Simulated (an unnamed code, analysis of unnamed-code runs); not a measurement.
# BaSnF6 (R-3), nudged elastic band: V_F hop (2.7 Å) (q = +1), part 2 of 3

Aim: the barrier of one jump in BaSnF6 (R-3) at charge +1: V_F hop (2.7 Å). The model is a cell of 64 host atoms with 1 F taken out; F is the atom that moves.

unnamed code; plane-wave PAW DFT, PBEsol; nudged elastic band between two relaxed defect structures at fixed charge in a uniform background.

So far: Starting point; Relaxation of the start point, charge +1.

### 3. Relaxation of the end point, charge +1

Level of this step: plane-wave PAW DFT, PBEsol; relaxation of all atoms of a defect supercell at fixed charge in a uniform background (unnamed code).

The end point is relaxed in the same cell and settings, so that the two energies compare. Atoms more than 3.2 Å from the middle of the hop start where the first relaxation left them, the nearer ones on or close to their ideal places, with small random displacements.

Input file qp1_c64k1.end/input.yaml:

```yaml
crystal:
  lattice:
    - [7.42103037, 4.28453385, 4.90544117]
    - [-7.42103037, 4.28453385, 4.90544117]
    - [0.0, -8.5690678, 4.90544108]
  atoms:
    - { symbol: Ba, position: [0.00780406, 0.00759036, -0.00302487] }
    - { symbol: Sn, position: [0.25495132, 0.25290569, 0.25244637] }
[... 4 atom lines left out ...]
    - { symbol: F, position: [0.37972318, 0.41732972, 0.2202847] }
[... 30 atom lines left out ...]
    - { symbol: F, position: [0.70377043, 0.38893672, 0.39529768] }
    - { symbol: F, position: [0.87068991, 0.41489073, 0.21572512] }
    - { symbol: F, position: [0.58409217, 0.28632231, 0.12174079] }
[... 5 atom lines left out ...]
    - { symbol: F, position: [0.71727328, 0.37155363, 0.9110842] }
[... 2 atom lines left out ...]
    - { symbol: Ba, position: [0.5, 0.5, 0.0] }
    - { symbol: Sn, position: [0.75, 0.75, 0.25] }
    - { symbol: F, position: [0.635119, 0.58194, 0.284689] }
    - { symbol: F, position: [0.91489073, 0.71572512, 0.37068991] }
    - { symbol: F, position: [0.71108013, 0.86334241, 0.40788487] }
    - { symbol: F, position: [0.87762741, 0.93241886, 0.21031502] }
    - { symbol: F, position: [0.58510927, 0.78427488, 0.12931009] }
[... 7 atom lines left out ...]
    - { symbol: F, position: [0.58543804, 0.78829953, 0.63421639] }
total_charge: 1
basis:
  ecutwfc: 420
  xc_grid: 2
hamiltonian:
  xc: pbesol
kpoints:
  mp_grid: { grid: [1, 1, 1] }
scf:
  occupations: { method: fixed }
  max_iter: 120
output:
  forces: true
relax:
  f_tol: 0.02
  max_steps: 70
  random_displacement: { amplitude: 0.01, seed: 6917 }
```

On the command line:

```sh
dft run input.yaml --threads 32 --pin off --max-ram 84787MiB --backend cuda --events-out ev --progress --plain --runs-dir out --max-vram 78GiB
```

Numbers of over 12 decimals in the logs are rounded to 6 here.

The program printed:

```text
[...]
Crystal: 63 atoms, lattice volume = 935.830 Å³
Basis set: ecut = 420 eV, 18341 PW (Γ), exchange–correlation on 144×144×144 points (8 copies of the dense FFT grid, shifted against one another)
Bands: 323, of which v1, the nominal top of the filled ones, is band 260 counted from 1 (259 counted from 0)
Symmetry: 1 space group operations
k-points: 1
[...]
SCF iter   1: F=—  HF=-132187.906568 eV  |F-HF|=—  |Δ(HF+E_count)|=         —  Δρ=1.03e-2  dr2=1.18e0  ethr=1.77e-3  ⟨swp⟩=5.0  Hψ=1166  notcnv=0  defer=61
[...]
SCF iter   2: F=—  HF=-132187.584590 eV  |F-HF|=—  |Δ(HF+E_count)|=   3.22e-1  Δρ=3.21e-3  dr2=2.50e-1  ethr=2.27e-4  ⟨swp⟩=3.0  Hψ=609  notcnv=0  defer=61
[...]
SCF iter   8: F=-132187.494394 eV  HF=-132187.494380 eV  |F-HF|=1.38e-5  |Δ(HF+E_count)|=   4.27e-5  Δρ=2.32e-5  dr2=6.58e-6  ethr=1.92e-9  ⟨swp⟩=4.0  Hψ=1310  notcnv=0
[...]
- { symbol: F, position: [0.366162, 0.414529, 0.714856] }
    - { symbol: F, position: [0.081621, 0.284077, 0.629741] }
    - { symbol: Ba, position: [0.012426, 0.494264, -0.002896] }
    - { symbol: Sn, position: [0.255829, 0.748328, 0.250089] }
[...]
- { symbol: Ba, position: [0.000265, 0.498326, 0.499858] }
    - { symbol: Sn, position: [0.248841, 0.751999, 0.747461] }
[...]
- { symbol: Ba, position: [0.498112, 0.003320, -0.003735] }
    - { symbol: Sn, position: [0.749829, 0.252706, 0.246057] }
[...]
- { symbol: Ba, position: [0.496969, 0.008760, 0.507821] }
    - { symbol: Sn, position: [0.752145, 0.255859, 0.753228] }
[...]
- { symbol: Ba, position: [0.487142, 0.490754, -0.006170] }
    - { symbol: Sn, position: [0.738954, 0.762092, 0.269972] }
[...]
- { symbol: Ba, position: [0.495691, 0.496799, 0.504112] }
    - { symbol: Sn, position: [0.745087, 0.748333, 0.753323] }
[...]
- { symbol: F, position: [0.894939, 0.704656, 0.889556] }
    - { symbol: F, position: [0.711660, 0.876627, 0.912780] }
    - { symbol: F, position: [0.876652, 0.906364, 0.721561] }
    - { symbol: F, position: [0.582184, 0.785259, 0.631861] }
[key lines of the parts left out:]
SCF converged after 7 iterations
```

The job ended after 3.8 s (1 × NVIDIA GB200 with 32 threads of Arm Neoverse V2, shared host; peak memory 1.1 GiB; 15 s of CPU time).

The steps of the relaxation:

```
step  energy less that of the first step (eV)  largest force component (eV/Å)
   1                                   0.0000                          1.9250
   2                                  -1.0214                          0.7077
   3                                  -1.2879                          0.4404
   4                                  -1.3531                          0.1018
   5                                  -1.3593                          0.0199
   6                                  -1.3593                          0.0200
   7                                  -1.3600                          0.0155
```

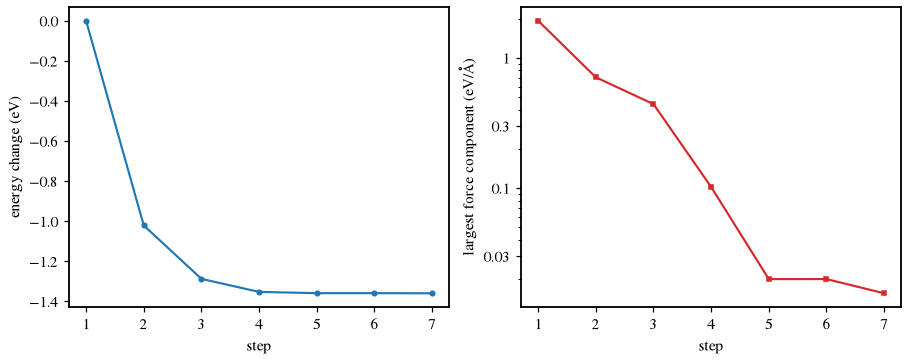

Energy and largest force along the relaxation.

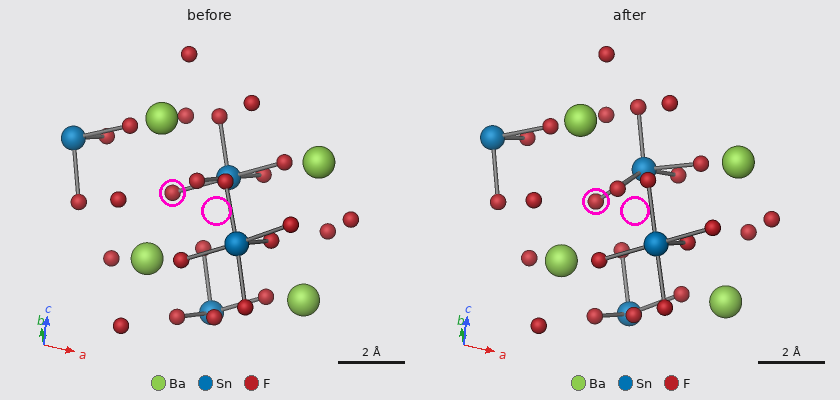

Before and after: the atoms that start within 5 Å of the centre. F55, which moves most, is ringed if it is among them. A ring with no atom in it marks the middle of the ideal hop. Bonds to atoms that aren't drawn are left out.

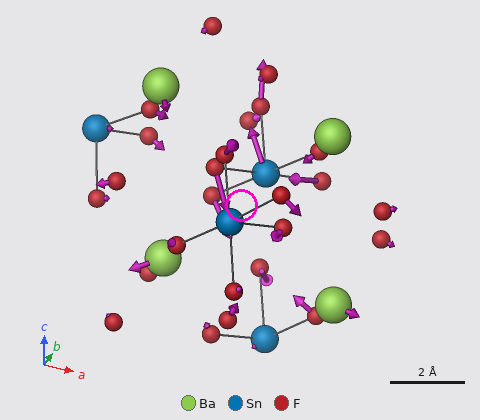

Displacements in the relaxation from the typed sites near the centre, exaggerated; the longest in the cell stands for 0.31 Å. A ring marks the middle of the ideal hop wherever no atom is near it. Bonds to atoms that aren't drawn are left out.

The atoms that moved most (Å, from the sites as typed, ahead of the random displacement):

```
atom      dx      dy      dz  length
 F55   0.261   0.141  -0.103   0.314
 F54   0.064  -0.205  -0.174   0.276
 F53  -0.125  -0.148   0.187   0.269
Sn50  -0.173  -0.167   0.103   0.261
 F51   0.112   0.211  -0.103   0.260
 F38   0.189  -0.152   0.043   0.246
 F61  -0.106   0.202   0.023   0.229
 F60  -0.056  -0.152  -0.033   0.165
```

Neighbours of F51 at the end:

```
atom  distance (Å)
Sn50         1.941
 F55         2.576
 F38         2.735
 F52         2.775
Ba49         2.846
 F21         2.870
 F39         2.889
  F7         2.904
```

Read from the output:

```
free energy                                                                                       : -132188.8544 eV
r.m.s. move of the farther half of the atoms                                                      : 0.05982 Å
largest move from the ideal geometry of this structure, a common shift of the far atoms taken out : 0.3256 Å
```

The relaxation gained 1.360 eV and ended with a largest force component of 0.016 eV/Å. The end lies within 1 meV of the start.

[end of part 2 of 3]

[Logs are printed without paths, hosts, clocks, repeated set-up lines and the standing remarks that a program may print on its own settings, such as how far it seeks lower states.]

[Hosts, paths, dates, database ids (printed as entryN), source tags and the programs' standing remarks are cut or masked in the printed files.]
